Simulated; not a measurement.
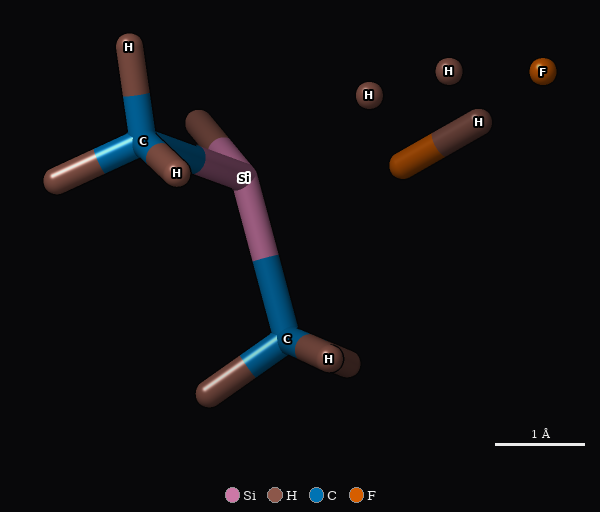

The starting structure (stick view, seen at a tilt). Bond lengths as drawn: C–H 1.08 to 1.09 Å, C–Si 1.89 to 1.91 Å, F–H 1.08 Å and H–Si 1.45 Å.

Run report: C2H10F2Si, geometry relaxation

System: C2H10F2Si.
Method: RKS PBE0-D4/def2-SVP.

The input holds or restrains some coordinates. Figures and captions count atoms from 1; the log counts them from 0 in places.

## Input
```yaml
crystal:
  periodic: [false, false, false]
  atoms:
    - {symbol: Si, position_ang: [-0.444000, 0.176600, -0.396100]}
    - {symbol: H, position_ang: [0.094700, 0.505200, 1.366700]}
    - {symbol: C, position_ang: [-1.895300, -0.920600, 0.192900]}
    - {symbol: C, position_ang: [0.899700, -0.933200, -1.131800]}
    - {symbol: H, position_ang: [-0.976900, 1.351100, -1.064800]}
    - {symbol: H, position_ang: [1.635100, 2.004600, 0.628700]}
    - {symbol: F, position_ang: [1.260000, 1.821800, -0.364600]}
    - {symbol: H, position_ang: [0.728600, 0.988900, 1.894100]}
    - {symbol: F, position_ang: [1.796900, 1.958500, 1.821000]}
    - {symbol: H, position_ang: [-2.605600, -0.365200, 0.798800]}
    - {symbol: H, position_ang: [-2.441100, -1.313000, -0.661100]}
    - {symbol: H, position_ang: [-1.561800, -1.771900, 0.780800]}
    - {symbol: H, position_ang: [0.508600, -1.465400, -1.995500]}
    - {symbol: H, position_ang: [1.761800, -0.360400, -1.454700]}
    - {symbol: H, position_ang: [1.239500, -1.676900, -0.414400]}
basis:
  gaussian: {orbitals: def2-SVP}
hamiltonian: {xc: pbe0, dispersion: d4}
relax: {f_tol: 0.04, max_steps: 150, escape_saddle: false, constraints: [{distance: [0, 6]}, {distance: [5, 8]}, {distance: [1, 7]}, {distance: [0, 1]}, {distance: [5, 6]}, {distance: [7, 8]}]}
```

Command:
```bash
dft run in.yaml --threads 8 --pin off --events-out ev --progress --plain --max-ram 19148MiB
```

## Log
```
Functional definition: PBE0
  name "PBE0"
  cite "Adamo & Barone, J. Chem. Phys. 110, 6158 (1999) doi:10.1063/1.478522"
  cite "Perdew, Burke & Ernzerhof, Phys. Rev. Lett. 77, 3865 (1996) doi:10.1103/PhysRevLett.77.3865"
  parent pbe
  parameter a = 0.25
  parameter kappa = 0.804
  parameter beta = 0.06672455060314922
  exchange = (1 - a)*pbe_x(kappa = kappa, mu = beta*pi^2/3) + a*exact_x
  correlation = pbe_c(beta = beta)
1339 factors; integrals over basis functions are off by at most 3.9e-4 eV
mean field evaluation 1: about -15518.4399 eV, gradient 6.6e1 eV
mean field evaluation 2: about -15513.4941 eV, gradient 8.2e1 eV
mean field evaluation 4: about -15527.4825 eV, gradient 3.2e0 eV
mean field evaluation 8: about -15527.5162 eV, gradient 2.7e-2 eV
mean field -15527.51623765 eV, -570.6256968051 hartree, gradient 5.1e-5 eV, S^2 0.000000; 0 other end points of the search recorded, 0 dependent functions left out
the calculation of the forces begins
reference -15527.51626648 eV, -570.6256978646 hartree; 27, 27 occupied and 97, 97 virtual orbitals, 1339 factors
relax step   1: F+E_penalty+E_count = -15527.75110277 eV  Δ(F+E_penalty+E_count) = +0.000e0 eV  max|allowed force component| = 9.645e-1 eV/Å  Δτ_max = 0.0000 Å  (25 SCF iters, accepted)
  distance Si 0 - F 6 held at 2.368816 Å   reaction = +1.2681e-1 eV/Å
  distance H 5 - F 8 held at 1.204111 Å   reaction = -1.6043e-1 eV/Å
  distance H 1 - H 7 held at 0.956005 Å   reaction = +8.3624e-1 eV/Å
  distance Si 0 - H 1 held at 1.872335 Å   reaction = +9.2794e-1 eV/Å
  distance H 5 - F 6 held at 1.077386 Å   reaction = -3.5930e-2 eV/Å
  distance H 7 - F 8 held at 1.444553 Å   reaction = +1.8001e0 eV/Å
these checks for a lower state are left out or cut short: starts, cluster_reference, orbital_swaps, neighbouring_geometries, increment
1339 factors; integrals over basis functions are off by at most 4.6e-4 eV
mean field evaluation 16: about -15527.6487 eV, gradient 5.8e0 eV
mean field -15527.75288036 eV, -570.6343932643 hartree, gradient 2.4e-5 eV, S^2 0.000000; 0 other end points of the search recorded, 0 dependent functions left out
[... from here on the field's lines of each further geometry are left out, up to the last ...]
relax step   2: F+E_penalty+E_count = -15527.99079607 eV  Δ(F+E_penalty+E_count) = -2.397e-1 eV  max|allowed force component| = 3.441e-1 eV/Å  Δτ_max = 0.1744 Å  (28 SCF iters, accepted)
relax step   3: F+E_penalty+E_count = -15528.03139984 eV  Δ(F+E_penalty+E_count) = -4.060e-2 eV  max|allowed force component| = 1.301e-1 eV/Å  Δτ_max = 0.2003 Å  (27 SCF iters, accepted)
relax step   4: F+E_penalty+E_count = -15528.04050906 eV  Δ(F+E_penalty+E_count) = -9.109e-3 eV  max|allowed force component| = 9.474e-2 eV/Å  Δτ_max = 0.0528 Å  (28 SCF iters, accepted)
relax step   5: F+E_penalty+E_count = -15528.04966175 eV  Δ(F+E_penalty+E_count) = -9.153e-3 eV  max|allowed force component| = 1.389e-1 eV/Å  Δτ_max = 0.1253 Å  (28 SCF iters, accepted)
relax step   6: F+E_penalty+E_count = -15528.06314890 eV  Δ(F+E_penalty+E_count) = -1.349e-2 eV  max|allowed force component| = 3.287e-1 eV/Å  Δτ_max = 0.2011 Å  (28 SCF iters, accepted)
relax step   7: F+E_penalty+E_count = -15528.09576753 eV  Δ(F+E_penalty+E_count) = -3.262e-2 eV  max|allowed force component| = 2.152e-1 eV/Å  Δτ_max = 0.2017 Å  (28 SCF iters, accepted)
relax step   8: F+E_penalty+E_count = -15528.12624093 eV  Δ(F+E_penalty+E_count) = -3.047e-2 eV  max|allowed force component| = 2.043e-1 eV/Å  Δτ_max = 0.1966 Å  (29 SCF iters, accepted)
relax step   9: F+E_penalty+E_count = -15528.15541090 eV  Δ(F+E_penalty+E_count) = -2.917e-2 eV  max|allowed force component| = 1.874e-1 eV/Å  Δτ_max = 0.1983 Å  (28 SCF iters, accepted)
relax step  10: F+E_penalty+E_count = -15528.17042770 eV  Δ(F+E_penalty+E_count) = -1.502e-2 eV  max|allowed force component| = 2.103e-1 eV/Å  Δτ_max = 0.2000 Å  (27 SCF iters, accepted)
relax step  11: F+E_penalty+E_count = -15528.16020424 eV  Δ(F+E_penalty+E_count) = +1.022e-2 eV  max|allowed force component| = 4.572e-1 eV/Å  Δτ_max = 0.1829 Å  (28 SCF iters, rejected (line search))
relax step  12: F+E_penalty+E_count = -15528.18257582 eV  Δ(F+E_penalty+E_count) = -1.215e-2 eV  max|allowed force component| = 7.854e-2 eV/Å  Δτ_max = 0.0915 Å  (28 SCF iters, accepted)
relax step  13: F+E_penalty+E_count = -15528.19016412 eV  Δ(F+E_penalty+E_count) = -7.588e-3 eV  max|allowed force component| = 4.669e-2 eV/Å  Δτ_max = 0.1000 Å  (28 SCF iters, accepted)
relax step  14: F+E_penalty+E_count = -15528.18951509 eV  Δ(F+E_penalty+E_count) = +6.490e-4 eV  max|allowed force component| = 3.371e-1 eV/Å  Δτ_max = 0.1485 Å  (28 SCF iters, rejected (line search))
relax step  15: F+E_penalty+E_count = -15528.19405555 eV  Δ(F+E_penalty+E_count) = -3.891e-3 eV  max|allowed force component| = 1.737e-2 eV/Å  Δτ_max = 0.0742 Å  (28 SCF iters, accepted)
relax step  16: F+E_penalty+E_count = -15528.19510089 eV  Δ(F+E_penalty+E_count) = -1.045e-3 eV  max|allowed force component| = 9.228e-2 eV/Å  Δτ_max = 0.0747 Å  (28 SCF iters, accepted)
relax step  17: F+E_penalty+E_count = -15528.19544867 eV  Δ(F+E_penalty+E_count) = -3.478e-4 eV  max|allowed force component| = 1.039e-1 eV/Å  Δτ_max = 0.0279 Å  (29 SCF iters, accepted)
the calculation of the forces begins
reference -15527.94566689 eV, -570.6414780387 hartree; 27, 27 occupied and 97, 97 virtual orbitals, 1339 factors
relax step  18: F+E_penalty+E_count = -15528.19686447 eV  Δ(F+E_penalty+E_count) = -1.416e-3 eV  max|allowed force component| = 2.229e-2 eV/Å  Δτ_max = 0.0264 Å  (29 SCF iters, accepted)
```

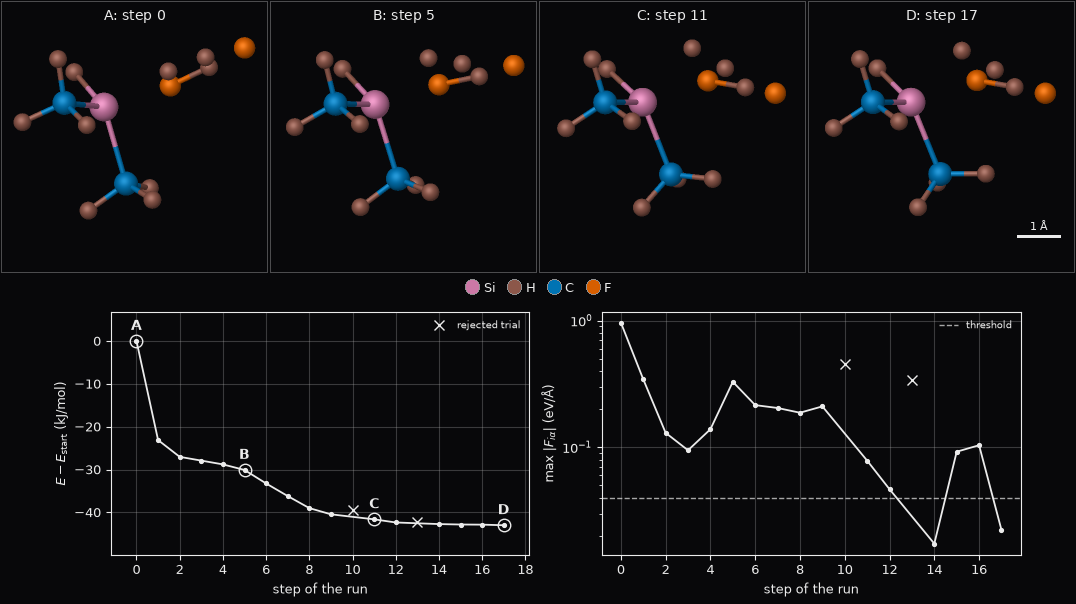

Frames of the restrained relaxation (ball-and-stick view, seen at a tilt) above the curves, on which the letters mark them (the first geometry is step 0 here and step 1 in the log).

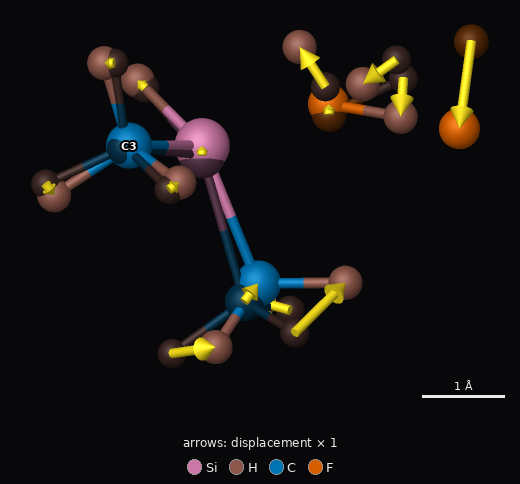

Start (faint) and end (solid) with the displacements as yellow arrows, at true length (ball-and-stick view, seen at a tilt). The two geometries are laid on each other by the best rigid fit. The atom that moves furthest after the best rigid fit is F9 (1.15 Å). Largest moves by element: F 1.15 Å, H 1.07 Å, C 0.29 Å, Si 0.11 Å. Among the contacts that change: Si1–C3 1.912 → 1.875 Å, Si1–C4 1.892 → 1.854 Å, Si1–H5 1.453 → 1.482 Å, C3–H10 1.086 → 1.101 Å. Among the angles that change: Si1–C4–H15 111.5° → 107.7°, H13–C4–H14 107.9° → 110.9°, H13–C4–H15 107.6° → 109.7°. Over 17 geometry steps the energy falls by 43.0 kJ/mol. Largest force component left free by the constraints: 0.96 eV/Å at the start, 0.022 eV/Å at the end. The line search rejected the trial steps at points 10, 13 (counted from 0) and went back. (Atoms are counted from 1 in the order of the input.)

```
  distance Si 0 - F 6 held at 2.368816 Å   reaction = +3.5587e-1 eV/Å
  distance H 5 - F 8 held at 1.204111 Å   reaction = -7.6198e-2 eV/Å
  distance H 1 - H 7 held at 0.956005 Å   reaction = +1.0461e0 eV/Å
  distance Si 0 - H 1 held at 1.872335 Å   reaction = +7.3375e-1 eV/Å
  distance H 5 - F 6 held at 1.077386 Å   reaction = +1.2838e-1 eV/Å
  distance H 7 - F 8 held at 1.444553 Å   reaction = +1.2623e0 eV/Å
1339 factors; integrals over basis functions are off by at most 4.7e-4 eV
mean field -15527.94563940 eV, -570.6414770284 hartree, gradient 1.3e-5 eV, S^2 0.000000; 1 other end points of the search recorded, 0 dependent functions left out
the calculation of the forces begins
reference -15527.94566689 eV, -570.6414780387 hartree; 27, 27 occupied and 97, 97 virtual orbitals, 1339 factors
Total energy: -15528.19689197 eV, -570.6507103899 hartree
Atom 0 at    -0.487842     0.276754    -0.349472 Å, force     0.293219     0.473854     0.711009 eV/Å
Atom 1 at    -0.397159     0.793118     1.447966 Å, force     1.007086    -0.254733    -0.668700 eV/Å
Atom 2 at    -1.858638    -0.883724     0.187950 Å, force    -0.021656    -0.018742     0.009828 eV/Å
Atom 3 at     0.964800    -0.685309    -0.983989 Å, force    -0.000503    -0.008877    -0.009832 eV/Å
Atom 4 at    -1.087975     1.426580    -1.066229 Å, force     0.006320    -0.011220     0.003249 eV/Å
Atom 5 at     1.738664     1.520094     0.533222 Å, force    -0.081224     0.088435    -0.164658 eV/Å
Atom 6 at     1.202586     1.935570    -0.303893 Å, force    -0.180771    -0.282115     0.092690 eV/Å
Atom 7 at     0.557393     0.747363     1.474091 Å, force     0.211909     0.156266     0.004031 eV/Å
Atom 8 at     1.996821     0.863762     1.509166 Å, force    -1.242454    -0.142720     0.030069 eV/Å
Atom 9 at    -2.683846    -0.362545     0.696494 Å, force     0.007628     0.005633    -0.003290 eV/Å
Atom 10 at    -2.275146    -1.365417    -0.714301 Å, force     0.004145    -0.001220    -0.001850 eV/Å
Atom 11 at    -1.482462    -1.678757     0.850197 Å, force    -0.001497    -0.002004    -0.006268 eV/Å
Atom 12 at     0.671140    -1.699362    -1.292121 Å, force    -0.001583    -0.005756     0.003232 eV/Å
Atom 13 at     1.434808    -0.143985    -1.815565 Å, force    -0.001199     0.002130     0.002451 eV/Å
Atom 14 at     1.707056    -0.744041    -0.173514 Å, force     0.000579     0.001067    -0.001962 eV/Å
Dipole moment:    -0.716085    -0.535858    -0.238430 e Å
```

## Trajectory as extended XYZ (Å, eV, eV/Å), 7 of the 18 frames kept, from step=1 to step=18
```
15
Properties=species:S:1:pos:R:3:forces:R:3 step=1 energy=-15527.75110
Si   -0.4440    0.1766   -0.3961    1.0882  -0.7136   1.0707
H     0.0947    0.5052    1.3667   -0.1619  -0.0889   0.0287
C    -1.8953   -0.9206    0.1929    0.7623   0.6193   0.0761
C     0.8997   -0.9332   -1.1318   -0.4779   0.6547   0.2122
H    -0.9769    1.3511   -1.0648   -0.2231   0.3850  -0.2980
H     1.6351    2.0046    0.6287   -0.3033  -0.2852   0.0101
F     1.2600    1.8218   -0.3646   -0.1785  -0.2218  -0.0132
H     0.7286    0.9889    1.8941    0.8841   0.9788  -1.2782
F     1.7969    1.9585    1.8210   -1.1100  -1.0614   0.3361
H    -2.6056   -0.3652    0.7988   -0.3209   0.3326   0.2602
H    -2.4411   -1.3130   -0.6611   -0.1913  -0.1090  -0.5900
H    -1.5618   -1.7719    0.7808    0.2658  -0.3474   0.2439
H     0.5086   -1.4654   -1.9955   -0.3225  -0.2855  -0.3857
H     1.7618   -0.3604   -1.4547    0.2976   0.4150  -0.0682
H     1.2395   -1.6769   -0.4144   -0.0087  -0.2726   0.3952
15
Properties=species:S:1:pos:R:3:forces:R:3 step=4 energy=-15528.04051
Si   -0.4053    0.1677   -0.3424    0.3992   0.4281   0.7582
H    -0.1353    0.4224    1.4928    0.7142   0.4990  -0.7897
C    -1.8419   -0.8976    0.2271   -0.0257  -0.0359  -0.0235
C     0.9150   -0.8930   -1.1025    0.0011   0.0506   0.0310
H    -0.9721    1.3576   -1.0226    0.0170  -0.0430   0.0436
H     1.6435    1.9538    0.6069    0.0903  -0.1280   0.1599
F     1.3129    1.7971   -0.4065   -0.2997  -0.1910   0.0545
H     0.6482    0.9669    1.5531    0.4167   0.3601   0.2526
F     1.7794    1.8315    1.7970   -1.3116  -0.9151  -0.5117
H    -2.5693   -0.3235    0.8218    0.0082  -0.0198  -0.0122
H    -2.3660   -1.2659   -0.6740    0.0093  -0.0040   0.0384
H    -1.5132   -1.7700    0.8129   -0.0190   0.0128  -0.0086
H     0.4774   -1.4526   -1.9469    0.0082   0.0047   0.0301
H     1.7464   -0.2678   -1.4501   -0.0121  -0.0418   0.0042
H     1.2805   -1.6265   -0.3665    0.0037   0.0233  -0.0269
15
Properties=species:S:1:pos:R:3:forces:R:3 step=7 energy=-15528.09577
Si   -0.4604    0.2332   -0.3489    0.3119   0.3939   0.8091
H    -0.3066    0.6771    1.4635    0.8590   0.0392  -0.7140
C    -1.8448   -0.9145    0.2109   -0.0531   0.0215   0.0506
C     0.9300   -0.7876   -1.0322    0.2152  -0.0935  -0.0924
H    -1.0715    1.3795   -1.0626    0.0337  -0.0282  -0.0007
H     1.7408    1.7502    0.5375   -0.1537  -0.0479   0.1130
F     1.2165    1.9058   -0.3908   -0.2139  -0.2290   0.0123
H     0.6229    0.8907    1.5300    0.5096   0.3121  -0.0087
F     1.9802    1.3693    1.6544   -1.4261  -0.5787  -0.2655
H    -2.6434   -0.3676    0.7401    0.0563  -0.0452  -0.0362
H    -2.3037   -1.3869   -0.6789    0.0709   0.0599   0.0476
H    -1.4789   -1.7203    0.8687   -0.0086   0.0494  -0.0439
H     0.5242   -1.4890   -1.7912    0.0865   0.1508   0.1954
H     1.7098   -0.1466   -1.4764   -0.1907  -0.1343   0.0778
H     1.3849   -1.3933   -0.2240   -0.0970   0.1300  -0.1444
15
Properties=species:S:1:pos:R:3:forces:R:3 step=9 energy=-15528.15541
Si   -0.4734    0.2676   -0.3394    0.2498   0.3918   0.7010
H    -0.3759    0.8013    1.4526    0.9529  -0.1913  -0.7524
C    -1.8358   -0.9034    0.2222   -0.0006   0.0258  -0.0063
C     0.9598   -0.7269   -0.9792    0.0599  -0.1491   0.0799
H    -1.0976    1.3798   -1.0971    0.0272  -0.0396   0.0191
H     1.7241    1.6350    0.4887   -0.1075  -0.0469  -0.0484
F     1.1523    1.9904   -0.3525   -0.1763  -0.2406   0.0483
H     0.5799    0.8197    1.4555    0.3819   0.1612   0.0291
F     2.0107    1.0167    1.4813   -1.3614  -0.2165  -0.0449
H    -2.6575   -0.3717    0.7294    0.0377  -0.0433  -0.0206
H    -2.2618   -1.3991   -0.6708    0.0416   0.0461   0.0594
H    -1.4531   -1.6891    0.8941   -0.0228   0.0416  -0.0284
H     0.5789   -1.5020   -1.6753    0.0877   0.1874   0.1234
H     1.6915   -0.0717   -1.4726   -0.0792  -0.1056   0.0104
H     1.4580   -1.2466   -0.1369   -0.0909   0.1790  -0.1696
15
Properties=species:S:1:pos:R:3:forces:R:3 step=12 energy=-15528.18258
Si   -0.4770    0.2765   -0.3443    0.1586   0.4315   0.6559
H    -0.4195    0.8685    1.4311    1.0068  -0.3225  -0.6701
C    -1.8335   -0.8942    0.2150    0.0304   0.0093   0.0785
C     0.9653   -0.6939   -0.9873    0.0174   0.0063  -0.0578
H    -1.1168    1.3867   -1.0880    0.0693   0.0408  -0.0109
H     1.7353    1.5261    0.5113   -0.0613   0.0369  -0.1218
F     1.2075    1.9419   -0.3309   -0.2169  -0.2446   0.0900
H     0.5333    0.7990    1.4660    0.2760   0.1332  -0.0141
F     1.9757    0.8723    1.4935   -1.2898  -0.0937   0.0219
H    -2.6579   -0.3698    0.7212   -0.0052   0.0000   0.0041
H    -2.2545   -1.3959   -0.6731    0.0172  -0.0032  -0.0210
H    -1.4438   -1.6714    0.8906   -0.0168  -0.0153  -0.0062
H     0.6246   -1.5965   -1.5186   -0.0311   0.0049   0.0465
H     1.5645   -0.0561   -1.6493    0.0226  -0.0360   0.0216
H     1.5971   -0.9932   -0.1372    0.0229   0.0524  -0.0165
15
Properties=species:S:1:pos:R:3:forces:R:3 step=15 energy=-15528.19406
Si   -0.4817    0.2779   -0.3507    0.2605   0.4702   0.6957
H    -0.4215    0.8488    1.4315    1.0299  -0.3155  -0.6423
C    -1.8410   -0.8895    0.2070   -0.0102   0.0109  -0.0093
C     0.9659   -0.6856   -0.9958   -0.0098   0.0069  -0.0017
H    -1.0905    1.4140   -1.0823    0.0053  -0.0136   0.0041
H     1.7345    1.5071    0.5335   -0.0637   0.0747  -0.1569
F     1.2109    1.9345   -0.3055   -0.1899  -0.2743   0.0839
H     0.5307    0.7737    1.4715    0.2125   0.1333  -0.0092
F     1.9732    0.8421    1.5085   -1.2442  -0.0910   0.0339
H    -2.6691   -0.3635    0.7054   -0.0023  -0.0015   0.0018
H    -2.2542   -1.3926   -0.6849    0.0048   0.0015  -0.0009
H    -1.4594   -1.6683    0.8853    0.0091   0.0017  -0.0053
H     0.6437   -1.6600   -1.3928    0.0076  -0.0037   0.0114
H     1.4854   -0.0982   -1.7640   -0.0018  -0.0168   0.0025
H     1.6733   -0.8405   -0.1667   -0.0078   0.0174  -0.0076
15
Properties=species:S:1:pos:R:3:forces:R:3 step=18 energy=-15528.19686
Si   -0.4878    0.2768   -0.3495    0.2932   0.4739   0.7110
H    -0.3972    0.7931    1.4480    1.0071  -0.2547  -0.6687
C    -1.8586   -0.8837    0.1880   -0.0217  -0.0187   0.0098
C     0.9648   -0.6853   -0.9840   -0.0005  -0.0089  -0.0098
H    -1.0880    1.4266   -1.0662    0.0063  -0.0112   0.0032
H     1.7387    1.5201    0.5332   -0.0812   0.0884  -0.1647
F     1.2026    1.9356   -0.3039   -0.1808  -0.2821   0.0927
H     0.5574    0.7474    1.4741    0.2119   0.1563   0.0040
F     1.9968    0.8638    1.5092   -1.2425  -0.1427   0.0301
H    -2.6838   -0.3625    0.6965    0.0076   0.0056  -0.0033
H    -2.2751   -1.3654   -0.7143    0.0041  -0.0012  -0.0019
H    -1.4825   -1.6788    0.8502   -0.0015  -0.0020  -0.0063
H     0.6711   -1.6994   -1.2921   -0.0016  -0.0058   0.0032
H     1.4348   -0.1440   -1.8156   -0.0012   0.0021   0.0025
H     1.7071   -0.7440   -0.1735    0.0006   0.0011  -0.0020
```

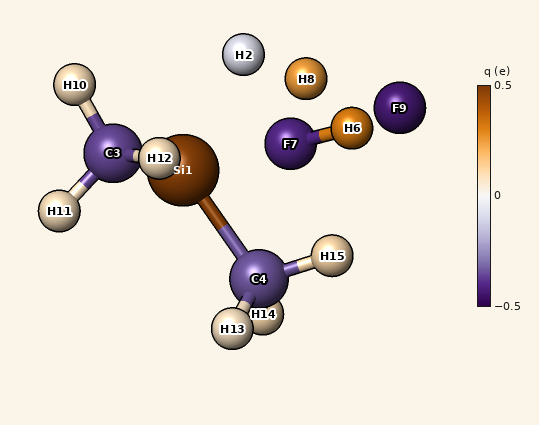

Mulliken charges, as the colour of each atom (ball-and-stick view, seen at a tilt; atoms are numbered from 1 in the order of the input). By element: Si +0.48, H −0.07 to +0.31, C −0.35 to −0.33 and F −0.43 to −0.40 e.

## Key numbers

| quantity | value |
| --- | --- |
| outcome | converged under the restraints of the input |
| total energy | −15528.1969 eV |
| mean-field energy | −15527.9457 eV |
| dispersion energy | −0.2512 eV |
| SCF solution under orbital rotations | stable |
| largest force (length of the vector) at the end, held atoms and coordinates included | 1.251 eV/Å |
| dipole moment | 4.45 D |
| hardware | 8 threads of Arm Neoverse N1, 23 GiB of memory available, shared host |
| wall time | 42 s (CPU time 4.1 min) |
| peak memory | 0.31 GiB |
